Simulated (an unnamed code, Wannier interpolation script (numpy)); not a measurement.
# MgPd: Hall response under strain, part 2 of 2

Aim: follow the Hall conductivities of MgPd as the cell is strained.

unnamed code; PBE, plane waves, spinors with spin–orbit coupling; Wannier interpolation.

So far. Step 7 (Interpolation on dense meshes): The model follows the run's bands within 1.5 eV of the Fermi energy to 48 meV r.m.s. and 123 meV at worst, inside the 50 and 400 meV that were set as limits. Step 7 (Interpolation on dense meshes): On the meshes from coarse to fine the spin Hall component z:xy at 300 K reads 239, 133 and 410 (hbar/e) S/cm. The last step changes it by about 68 %, so the sum is not converged.

### 8. The state with spin–orbit coupling, the unnamed code

Level of this step: PBE plane-wave DFT on spinors with spin-orbit coupling, PAW potentials (unnamed code).

The cell is changed (volume strain -0.060, counted from the unstrained cell), and the chain is run anew.

The cell differs from the one that the last finished run ended in (a 3.128 → 3.095 Å, b 3.128 → 3.095 Å, c 3.128 → 3.095 Å).

Input file input.yaml:

```yaml
crystal:
  lattice:
    - [3.0954921, 0.0, 0.0]
    - [0.0, 3.0954921, 0.0]
    - [0.0, 0.0, 3.0954921]
  atoms:
    - { symbol: Mg, position: [0.0, 0.0, 0.0] }
    - { symbol: Pd, position: [0.5, 0.5, 0.5] }
kpoints:
  mp_grid: { grid: [7, 7, 7] }
  band_path:
    path:
      - [0.0, 0.0, 0.0]
      - [0.0, 0.5, 0.0]
      - [0.5, 0.5, 0.0]
      - [0.0, 0.0, 0.0]
      - [0.5, 0.5, 0.5]
      - [0.0, 0.5, 0.0]
    npoints: 15
scf:
  occupations: { method: fermi_dirac, width: 0.05 }
  n_extra_bands: 16
  max_iter: 120
hamiltonian:
  xc: pbe
magnetization:
  noncollinear: true
  spin_orbit: true
output:
  write_bands: true
  eigenvalues: true
checkpoint:
  write: ck
```

The run is started by

```console
$ dft run input.yaml --threads 4 --pin off --max-ram 9216MiB --backend cpu --events-out ev --progress --plain --runs-dir out
```

Numbers of over 12 decimals in the logs are rounded to 6 here.

The program printed:

```text
[...]
Crystal: 2 atoms, lattice volume = 29.661 Å³
Basis set: ecut = 420 eV, 587 PW (Γ)
Bands: 44, of which v1, the nominal top of the filled ones, is band 28 counted from 1 (27 counted from 0)
Symmetry: 48 space group operations + 48 with time reversal
[...]
k-points: 20 of 343
Projection manifold: j_resolved (fully-relativistic pseudo-atomic orbitals)
[...]
k-point 0: bands = [... 24 lower, 12.5488, 12.5488, 12.8323, 12.8323, 21.9076, 21.9076, 22.2621, 22.2621, ... 12 higher]
  k-point 1: bands = [... 24 lower, 12.4711, 12.4711, 12.7531, 12.7531, 19.9219, 19.9219, 22.5035, 22.5035, ... 12 higher]
  k-point 2: bands = [... 24 lower, 12.1674, 12.1674, 12.7413, 12.7413, 17.0168, 17.0168, 23.7059, 23.7059, ... 12 higher]
  k-point 19: bands = [... 24 lower, 13.2265, 13.2265, 16.6908, 16.6908, 18.3198, 18.3198, 18.5593, 18.5593, ... 12 higher]
[key lines of the parts left out:]
SCF converged after 9 iterations
Magnetization: |M| = 0.0000 μB,  M = (+0.0000, +0.0000, +0.0000) μB
Free energy (F): -8900.116703 eV
Fermi energy:    15.097165 eV
```

Run time: 2.8 s. Hardware: 4 threads of Intel Xeon Platinum 8488C (Sapphire Rapids), shared host; peak memory 0.43 GiB.

Read from the output:

```yaml
fermi_energy: 15.10 eV
```

The run, held to time reversal, converged; its Fermi energy lies at 15.10 eV on this program's zero.

### 9. Wannier functions

The Wannier step is made anew for this run.

Trial orbitals: Mg 3s, Mg 3p, Pd 5s, Pd 5p and Pd 4d (26 spinor functions). The windows are counted from the Fermi energy of the run before: outer to 41.2 eV above it, frozen to 3.0 eV.

input.yaml, the sections that differ from step 8:

```yaml
kpoints:
  mp_grid: { grid: [7, 7, 7] }
checkpoint:
  read: ck
output:
  wannier:
    kmesh: [5, 5, 5]
    projections:
      - { species: Mg, l: s, shell: 3 }
      - { species: Mg, l: p, shell: 3 }
      - { species: Pd, l: s, shell: 5 }
      - { species: Pd, l: p, shell: 5 }
      - { species: Pd, l: d, shell: 4 }
    seedname: w
    disentanglement:
      window: [6.68, 56.31]
      frozen_window: [6.68, 18.1]
      conv_tol: 1.0e-07
      mix: 1.0
    minimise: true
    conv_tol: 1.0e-05
    max_iter: 1500
    write_tb: true
# crystal, scf, hamiltonian, magnetization: as in step 8
```

The program printed:

```text
[...]
Crystal: 2 atoms, lattice volume = 29.661 Å³
Basis set: ecut = 420 eV, 587 PW (Γ)
Bands: 44, of which v1, the nominal top of the filled ones, is band 28 counted from 1 (27 counted from 0)
Symmetry: 48 space group operations + 48 with time reversal
[...]
k-points: 20 of 343
Projection manifold: j_resolved (fully-relativistic pseudo-atomic orbitals)
[...]
k-point 2: bands = [... 24 lower, 12.1675, 12.1675, 12.7414, 12.7414, 17.0168, 17.0168, 23.7059, 23.7059, ... 12 higher]
  k-point 19: bands = [... 24 lower, 13.2266, 13.2266, 16.6909, 16.6909, 18.3198, 18.3198, 18.5593, 18.5593, ... 12 higher]
Wannier search: line search 1 of at most 1500: gauge-dependent spread (as the search counts it) 13.8954326 Å², largest recent change 7.9e0 Å² and fall left 9.6e-2 Å² against conv_tol 1.0e-5 Å², 0 stops escaped
[key lines of the parts left out:]
SCF converged after 3 iterations
Magnetization: |M| = 0.0000 μB,  M = (+0.0000, +0.0000, +0.0000) μB
Free energy (F): -8900.116703 eV
Fermi energy:    15.097211 eV
```

It took 12 s on 4 threads; peak memory 0.74 GiB; 31 s of CPU time.

This step gave:

```
gauge-invariant spread                         : 21.03 Å²
total spread                                   : 27.07 Å²
line searches of the spread                    : 47
subspace iterations                            : 60
mean miss of frozen states between mesh points : 0.01496 eV
```

The run warns that some states missed the solver's threshold; the test on the path below shows whether that reached the model.

### 10. Berry-phase sums

The script again builds its own model from the overlaps and sums it.

Input file berry.in:

```
seed = w
model = projections
fermi_energy = 15.09716
temperature = 300
threads = 4
electrons = 12
meshes = 30 30 30  70 70 70  100 100 100
reduce_mesh = true
outer_window = 6.68 55.60
frozen_window = 6.68 18.10
subspace_iterations = 15
spread_steps = 150
start = atomic
l_leaves_out = 2 4  # p shells of the metals
broadening = 0.1
bands_file = bands.tsv
path = 0 0 0  0 0.5 0  0.5 0.5 0  0 0 0  0.5 0.5 0.5  0 0.5 0
check_window = 1.5
```

The run is started by

```console
$ python berry.py berry.in
```

The program printed:

```text
Wannier interpolation of Berry-phase quantities

 bands 82, functions 26, k-points 125 (5 5 5), neighbours 6
 states in the outer window: 56 to 64; frozen: 12 to 14
 subspace: Omega_I = 20.7814 A^2 after 15 iterations; least singular value of the projections 4.44e-02; spread descent 47 steps; share on the trial orbitals 0.9821
 total spread 34.1251 A^2
   n      centre (A)                     spread (A^2)
   1    0.0000    0.0000    0.0000     1.4843
   2    0.0000    0.0000    0.0000     1.4843
   3    0.0000    0.0000    0.0000     1.5871
   4    0.0000    0.0000    0.0000     1.5871
   5    0.0000    0.0000    0.0000     1.5871
   6    0.0000    0.0000    0.0000     1.5871
[...]
sums are averaged over 96 operations of the point group (48 with time reversal)
 Fermi level of the model for 12 electrons at 300 K: 14.8541 eV (-243 meV from the typed one)

 bands on the path within 1.5 eV of the Fermi level: miss against the run's own, r.m.s. 48.8 meV, largest 111 meV (256 levels)
 model ready after 11 s

 anomalous Hall conductivity at the Fermi level (S/cm)
   mesh            T = 0: yz          zx          xy    |  T: yz          zx          xy       seconds   points summed
   30   30   30          0.0         0.0         0.0  |         0.0         0.0         0.0       9.6     27000
   70   70   70          0.0         0.0         0.0  |         0.0         0.0         0.0       5.4     15000
  100  100  100          0.0         0.0         0.0  |         0.0         0.0         0.0      13.2     35750
 mesh 30 30 30: spin Hall z:xy x:yz y:zx     191.7     191.7     191.7; orbital     400.6     400.6     400.6; Nernst   0.000   0.000   0.000
 mesh 70 70 70: spin Hall z:xy x:yz y:zx     400.7     400.7     400.7; orbital     610.1     610.1     610.1; Nernst   0.000   0.000   0.000
 mesh 100 100 100: spin Hall z:xy x:yz y:zx     331.7     331.7     331.7; orbital     532.9     532.9     532.9; Nernst   0.000   0.000   0.000
 largest part removed by the averaging on the shifted mesh 30 30 30 (noise of model and mesh): ahc 0, shc 61, ohc 49

 at the Fermi level, T = 300 K: states below 12.000, density of states 0.793 /eV a cell
[...]
plasma energies xx yy zz (eV):    7.662    7.662    7.662
[...]
spin Hall conductivity ((hbar/e) S/cm); rows current, columns field
   x         0.0        0.0        0.0
             0.0        0.0      331.7
             0.0     -331.7        0.0
   y         0.0        0.0     -331.7
             0.0        0.0        0.0
           331.7        0.0        0.0
   z         0.0      331.7        0.0
          -331.7        0.0        0.0
             0.0        0.0        0.0
 orbital (atom-centred) Hall conductivity ((hbar/e) S/cm); rows current, columns field
   x         0.0        0.0        0.0
             0.0        0.0      532.9
             0.0     -532.9        0.0
   y         0.0        0.0     -532.9
             0.0        0.0        0.0
           532.9        0.0        0.0
   z         0.0      532.9        0.0
          -532.9        0.0        0.0
             0.0        0.0        0.0
[...]
done after 39 s
```

Run time: 39 s. Hardware: 4 threads; peak memory 0.43 GiB; 2.2 min of CPU time.

Counting electrons on the dense mesh moves the Fermi energy by -243 meV from the typed one; the mesh and smearing of the self-consistent run and the miss of the model all enter. All sums of the script use the moved value.

The model follows the run's bands within 1.5 eV of the Fermi energy to 49 meV r.m.s. and 111 meV at worst, inside the 50 and 400 meV that were set as limits.

On the meshes from coarse to fine the spin Hall component z:xy at 300 K reads 192, 401 and 332 (hbar/e) S/cm. The last step changes it by about 21 %, so the sum is not converged.

### 11. Side by side

```
                 run  spin Hall conductivity ((hbar/e) S/cm)  miss along the path near the Fermi energy, r.m.s. (eV)  core-minutes
volume strain -0.030                                     410                                                  0.0481           3.3
volume strain -0.060                                     332                                                  0.0488           3.6
```

The runs together, line z:xy. Table of spin Hall conductivity, z:xy by shift of the Fermi energy, zero at the neutral filling; values in (hbar/e) S/cm:

```
shift of the Fermi energy (eV)  volume strain -0.030  volume strain -0.060
                          -1.4                   172                   166
                          -1.2                   162                   152
                          -1.0                   144                   134
                          -0.8                   128                   116
                          -0.6                   103                  83.7
                          -0.4                  28.5                 -13.1
                          -0.2                  -3.2                   -37
                           0.0                   410                   332
                           0.2                   202                   190
                           0.4                   181                   170
                           0.6                   172                   166
                           0.8                   163                   160
                           1.0                   153                   152
                           1.2                   142                   144
                           1.4                   130                   135
```

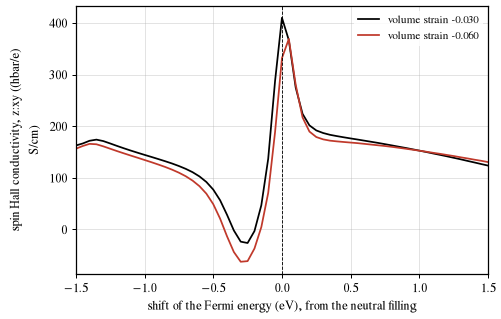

Spin Hall conductivity, z:xy, plotted against shift of the Fermi energy.

The three components z:xy, x:yz and y:zx, in (ħ/e) S/cm:

```
                 run  z:xy  x:yz  y:zx
volume strain -0.030   410   410   410
volume strain -0.060   332   332   332
```

### 12. What came out

```yaml
spin_hall_conductivity_z_xy_volume_strain_minus_0p030: 410 (hbar/e) S/cm, in doubt
spin_hall_conductivity_z_xy_volume_strain_minus_0p060: 332 (hbar/e) S/cm, in doubt
```

What this shows: The three components, equal by symmetry, span 332 to 410 (ħ/e) S/cm over the 2 runs whose values stand. Atoms moved with the cell and were not relaxed. In doubt for volume strain -0.030: the spin Hall value (not converged in the mesh). In doubt for volume strain -0.060: the spin Hall value (not converged in the mesh). The key l_leaves_out is set in some of the runs alone, so the orbital Hall values in their logs rest on different operators. Some of the Wannier steps also ran the program's own minimisation, which adds to their cost and isn't used in the sums. Only the intrinsic part is computed; wherever there are carriers, scattering adds side-jump and skew parts of either sign.

[Logs and program files are shortened in this print: banners, set-up blocks, solver, clock and traceback lines can be left out without a mark of their own.]

[Logs are printed without paths, hosts, clocks, repeated set-up lines and the standing remarks that a program may print on its own settings, such as how far it seeks lower states.]

[Hosts, paths, dates, database ids (printed as entryN), source tags and the programs' standing remarks are cut or masked in the printed files.]

[Where a cell is said to come from a database of computed structures, the database is the Materials Project.]

[Lattice constants of own cells that a recipe calls measured were typed without a cited source.]
